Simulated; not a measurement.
# HfN: how the functional changes the phonons

HfN (space group Fm3̄m, No. 225). Each set was computed at the lattice constants that its functional gives at zero pressure. Both runs share their settings: phonons by linear response on a 4 × 4 × 4 mesh of wavevectors (a plane-wave cutoff of 420 eV and 16 × 16 × 16 k-points).

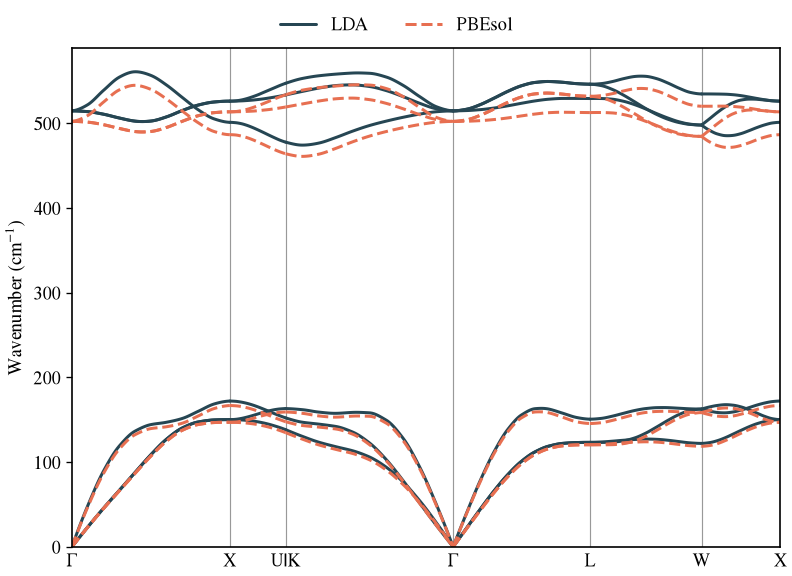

| functional | lattice constants | highest frequency on the path |
| --- | --- | --- |
| LDA | a = 4.468 Å | 561 cm⁻¹ |
| PBEsol | a = 4.502 Å | 545 cm⁻¹ |

The larger the cell, the lower the top of the spectrum: from LDA to PBEsol the volume grows by 2.3 % and the highest frequency falls by 2.8 %. At X the lowest branch lies at 150 cm⁻¹ (LDA) and 147 cm⁻¹ (PBEsol).

What the underlying runs cost (DFPT phonons, HfN, 2 atoms, k-mesh 16×16×16, cutoff 420 eV, q-mesh 4×4×4), on shared hosts:

| level | hardware | wall time |
| --- | --- | --- |
| LDA | 8 threads of Arm Neoverse V2 | 3.7 min |
| PBEsol | 8 threads of Arm Neoverse V1 | 4.6 min |
